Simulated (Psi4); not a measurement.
# UHF/aug-cc-pVTZ run of OH (SMILES [OH])

What is the vertical doublet–quartet gap of OH at UHF/aug-cc-pVTZ? 

The results are computed with Psi4 1.11.

**What is known from experiment.**

The best established values for the free radical concern the A ²Σ⁺–X ²Π transition. Comb-referenced laser-induced fluorescence on a cold molecular beam puts the v = 0 origin of A at 971954529.2 MHz for ¹⁶OH and at 973940524.8 MHz for ¹⁶OD, the latter with errors of 0.021 and 0.062 MHz [1]. These are origins of an effective Hamiltonian written in N². The stretch is softer in A than in X, so zero-point energy lowers the origin by roughly 280 cm⁻¹ in OH and 200 cm⁻¹ in OD relative to the difference between the potential minima.

For OD, a fit to earlier term values gives 32528.873 cm⁻¹, counted from the lowest X level [2]. This is about 42 cm⁻¹ above the beam value because the zero of energy differs.

The rotational constants of A (v = 0) are 508601.5809 ± 0.0053 MHz for OH and 271124.841 ± 0.013 MHz for OD [1]. For X (v = 0), a global fit from earlier work gives 555661.4693 and 296158.6891 MHz [1], while another set based on earlier data has 18.5504 and 9.8831 cm⁻¹ [2]. The two OH values differ by about 0.016 cm⁻¹, probably through the form of the Hamiltonian. The spin-orbit constant of X in OH, also from earlier data, is −139.0746 cm⁻¹ [2].

Hyperfine constants of A (v = 0) come from fits that join the beam lines to earlier splittings. For the proton, b_F is 772.077 ± 0.026 MHz and c is 161.732 ± 0.068 MHz; for the deuteron they are 118.468 ± 0.020 and 24.863 ± 0.056 MHz, with eQq₀ = 0.277 ± 0.026 MHz [1]. The ratios of H to D, near 6.5, are those expected from the nuclear moments.

The D ²Σ⁻ state was measured by vacuum-ultraviolet Fourier-transform absorption in discharges through water vapour and helium. Counted from the lowest X level, its v = 0 and v = 1 origins are 81798.3457 ± 0.0084 and 84361.745 ± 0.033 cm⁻¹ in OH, and 81904.8700 ± 0.0092 and 83813.5024 ± 0.0059 cm⁻¹ in OD [2]. The vibrational intervals are thus 2563.40 and 1908.63 cm⁻¹. In OD, B is 8.22893 ± 0.00045 cm⁻¹ for v = 0 and 8.0568 ± 0.0059 cm⁻¹ for v = 1 [2].

Matrix values are less direct. The OH stretch lies at 3548.5 cm⁻¹ in irradiated, carbon-doped solid argon at 10 K [4]. A harmonic frequency for the free radical should be roughly 190 cm⁻¹ higher, mostly through anharmonicity, with some 20 cm⁻¹ due to the matrix. In solid neon at 7 K, OH from photolysed trace water shows sharp lines at 308 and 283 nm [3], which match the 0–0 and 1–0 bands of A–X.

The most doubtful value for structural comparison is B = 15.201 ± 0.014 cm⁻¹ for D (v = 0) in OH, a locally perturbed level fitted with higher-order terms [2]. It is about two per cent below what mass scaling from OD gives.

Sources

[1] "Precision spectra of $A\, ^2\Sigma^+,v'=0 \leftarrow X\, ^2\Pi_{3/2},v''=0,J''=3/2$ transitions in $^{16}$OH and $^{16}$OD" (2018, arXiv:1805.10194)
[2] "High-resolution one-photon absorption spectroscopy of the $D\,{}^2\Sigma^- \leftarrow X\,{}^2\Pi$ system of radical OH and OD" (2017, arXiv:1709.02509)
[3] "Can neutral and ionized PAHs be carriers of the UV extinction bump and the diffuse interstellar bands?" (2011, arXiv:1108.2972)
[4] "Laboratory experiments on the low temperature formation of carbonaceous grains in the ISM" (2017, arXiv:1710.08445)

The runs below aren't set against these values.

## 1. The structure to begin with

OH: 2 atoms, total charge 0, spin state doublet. As SMILES, `[OH]`. The shape is that of a PBE0-D4/def2-TZVP optimisation.

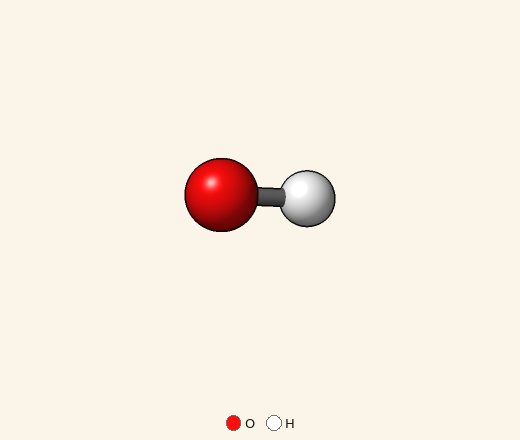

The structure, seen from a chosen angle (oxygen red, hydrogen white).

## 2. Energy and gradient at UHF/aug-cc-pVTZ

job.json

```json
{
  "schema_name": "qcschema_input",
  "schema_version": 1,
  "molecule": {
    "schema_name": "qcschema_molecule",
    "schema_version": 2,
    "symbols": ["O", "H"],
    "geometry": [0.7858993, -0.25161703, 0.40544074, -0.7858993, 0.25161703, -0.40544074],
    "molecular_charge": 0,
    "molecular_multiplicity": 2,
    "fix_symmetry": "c1",
    "fix_com": true,
    "fix_orientation": true
  },
  "driver": "gradient",
  "model": {
    "method": "hf",
    "basis": "aug-cc-pVTZ"
  },
  "keywords": {
    "reference": "uhf",
    "puream": true,
    "e_convergence": 1e-09,
    "d_convergence": 1e-08,
    "scf_type": "pk",
    "maxiter": 100,
    "scf_properties": ["DIPOLE", "WIBERG_LOWDIN_INDICES", "LOWDIN_CHARGES"]
  }
}
```

The run is started by

```
$ psi4 --qcschema job.json -n 1 --memory 2200MB
```

stdout:

```text
[...]
  Running in c1 symmetry.
[...]
  Nuclear repulsion =    4.350574249077810
[...]
  Multiplicity = 2
[...]
  Nalpha       = 5
  Nbeta        = 4
[...]
    Number of basis functions: 69
[...]
   @UHF iter   1:   -75.39738199136528   -7.48489e-01   3.34280e-03 DIIS/ADIIS
[...]
   @UHF iter  11:   -75.42151449143772   -2.57359e-11   8.80136e-09 DIIS
[...]
   @S^2 Observed:                7.571303205E-01
[...]
    Orbital Energies [Eh]
    ---------------------
    Alpha Occupied:
       1A    -20.641369     2A     -1.389189     3A     -0.682032
       4A     -0.658500     5A     -0.561604
    Alpha Virtual:
       6A      0.029803     7A      0.136305     8A      0.152845
       9A      0.162184    10A      0.183804    11A      0.262413
      12A      0.268551    13A      0.275063    14A      0.425656
      15A      0.629535    16A      0.638676    17A      0.649283
      18A      0.714500    19A      0.729188    20A      0.854131
      21A      0.874749    22A      0.881406    23A      0.927186
      24A      0.937636    25A      0.938708    26A      0.980750
[...]
  @UHF Final Energy:   -75.42151449143772
   => Energetics <=
    Nuclear Repulsion Energy =              4.3505742490778099
    One-Electron Energy =                -112.6274997916322320
    Two-Electron Energy =                  32.8554110511167039
    Total Energy =                        -75.4215144914377191
  UHF NO Occupations:
  HONO-2 :    3  A 1.9991881
  HONO-1 :    4  A 1.9978662
[...]
 Multipole Moments:
 ------------------------------------------------------------------------------------
     Multipole            Electronic (a.u.)      Nuclear  (a.u.)        Total (a.u.)
 ------------------------------------------------------------------------------------
 L = 1.  Multiply by 2.5417464519 to convert [e a0] to [Debye]
 Dipole X            :         -6.0944268            5.5012951           -0.5931317
 Dipole Y            :          1.9512189           -1.7613192            0.1898997
 Dipole Z            :         -3.1440783            2.8380852           -0.3059931
 Magnitude           :                                                    0.6939012
[...]
  -Total Gradient:
     Atom            X                  Y                   Z
    ------   -----------------  -----------------  -----------------
       1        0.018716732005    -0.005992432514     0.009655849896
       2       -0.018716732005     0.005992432514    -0.009655849896
[...]
```

The result, in JSON:

```text
{
 "driver": "gradient",
 "model": {
  "method": "hf",
  "basis": "aug-cc-pVTZ"
 },
 "success": true,
 "return_result": [0.01871673200489643, -0.005992432514467613, 0.009655849896326257, -0.01871673200502777, 0.005992432514462631, -0.009655849896436974],
 "properties": {
  "calcinfo_nbasis": 69,
  "calcinfo_nmo": 69,
  "calcinfo_nalpha": 5,
  "calcinfo_nbeta": 4,
  "calcinfo_natom": 2,
  "nuclear_repulsion_energy": 4.35057424907781,
  "return_energy": -75.42151449143772,
  "return_gradient": [0.01871673200489643, -0.005992432514467613, 0.009655849896326257, -0.01871673200502777, 0.005992432514462631, -0.009655849896436974],
  "scf_one_electron_energy": -112.62749979163223,
  "scf_two_electron_energy": 32.855411051116704,
  "scf_dipole_moment": [-0.5931317375085516, 0.18989970622272412, -0.3059931095153754],
  "scf_total_energy": -75.42151449143772,
  "scf_total_gradient": [0.01871673200489643, -0.005992432514467613, 0.009655849896326257, -0.01871673200502777, 0.005992432514462631, -0.009655849896436974],
  "scf_iterations": 11
 }
}
```

Run time: 2.4 s. Hardware: 1 thread of Intel Xeon 6975P-C (Granite Rapids), shared host; peak memory 0.26 GiB.

## 3. The quartet

ho.xyz

```xyz
2
HO
O      0.415880    -0.133150     0.214550
H     -0.415880     0.133150    -0.214550
```

ho_ase.py

```python
import numpy as np
from ase.calculators.psi4 import Psi4
from ase.io import read

mol = read('ho.xyz')
calc = Psi4(atoms=mol, method='scf', basis='aug-cc-pVTZ', memory='2200MB', num_threads=1, charge=0, multiplicity=4, label='ho', reference='uhf')
calc.psi4.set_options({'puream': True, 'e_convergence': 1e-09, 'd_convergence': 1e-08, 'scf_type': 'pk', 'maxiter': 100})
mol.calc = calc

forces = mol.get_forces()
print(f'energy: {mol.get_potential_energy():.6f} eV')
print('forces / eV A^-1')
print(np.round(forces, 5))
```

The run is started by

```
$ python ho_ase.py
```

ho.dat:

```text
[...]
  Running in c1 symmetry.
[...]
  Nuclear repulsion =    4.350574239688279
[...]
  Multiplicity = 4
[...]
  Nalpha       = 6
  Nbeta        = 3
[...]
    Number of basis functions: 69
[...]
   @UHF iter   1:   -75.10678574877639   -4.57893e-01   5.40956e-03 DIIS/ADIIS
[...]
   @UHF iter  12:   -75.19506815574181   -5.59908e-12   3.79922e-09 DIIS
[...]
   @S^2 Observed:                3.759556761E+00
[...]
    Orbital Energies [Eh]
    ---------------------
    Alpha Occupied:
       1A    -20.945067     2A     -1.698930     3A     -0.942989
       4A     -0.930220     5A     -0.930220     6A     -0.197046
    Alpha Virtual:
       7A      0.066900     8A      0.097525     9A      0.097525
      10A      0.119013    11A      0.206230    12A      0.239263
      13A      0.239263    14A      0.363205    15A      0.531705
      16A      0.531705    17A      0.557333    18A      0.637102
      19A      0.637102    20A      0.743782    21A      0.743782
      22A      0.782223    23A      0.815074    24A      0.895753
      25A      0.895753    26A      0.936209    27A      0.936209
[...]
  @UHF Final Energy:   -75.19506815574181
   => Energetics <=
    Nuclear Repulsion Energy =              4.3505742396882789
    One-Electron Energy =                -110.4152164469341528
    Two-Electron Energy =                  30.8695740515040598
    Total Energy =                        -75.1950681557418079
  UHF NO Occupations:
  HONO-2 :    4  A 1.0000000
  HONO-1 :    5  A 1.0000000
[...]
 Multipole Moments:
 ------------------------------------------------------------------------------------
     Multipole            Electronic (a.u.)      Nuclear  (a.u.)        Total (a.u.)
 ------------------------------------------------------------------------------------
 L = 1.  Multiply by 2.5417464519 to convert [e a0] to [Debye]
 Dipole X            :          1.8557122           -0.7332936            1.1224185
 Dipole Y            :         -0.5941331            0.2347746           -0.3593585
 Dipole Z            :          0.9573508           -0.3783018            0.5790490
 Magnitude           :                                                    1.3131107
[...]
  -Total Gradient:
     Atom            X                  Y                   Z
    ------   -----------------  -----------------  -----------------
       1       -0.105220226776     0.033687778194    -0.054282484502
       2        0.105220226776    -0.033687778194     0.054282484502
[...]
```

Standard output:

```text
energy: -2046.162027 eV
forces / eV A^-1
[[ 5.41064 -1.7323   2.79132]
 [-5.41064  1.7323  -2.79132]]
```

It took 2.3 s on 1 thread of Intel Xeon 6975P-C (Granite Rapids), shared host; peak memory 0.27 GiB.

## 4. Outcome

Level: UHF/aug-cc-pVTZ.

```
                                        quantity         value
                           doublet: total energy  -75.42151 Eh
                          doublet: dipole moment        1.76 D
     doublet: HOMO energy (highest over α and β)     -13.97 eV
      doublet: LUMO energy (lowest over α and β)       0.81 eV
                                   doublet: ⟨S²⟩         0.757
               doublet: largest force on an atom    1.126 eV/Å
                           quartet: total energy  -75.19507 Eh
                          quartet: dipole moment        3.34 D
     quartet: HOMO energy (highest over α and β)      -5.36 eV
      quartet: LUMO energy (lowest over α and β)      -1.89 eV
                                   quartet: ⟨S²⟩         3.760
               quartet: largest force on an atom    6.330 eV/Å
vertical energy of the quartet above the doublet      6.162 eV
```

What this shows: At this shape the quartet lies 6.16 eV (595 kJ/mol) above the doublet. The largest force (doublet) is 1.13 eV/Å: the shape isn't a stationary point for this species at this level.
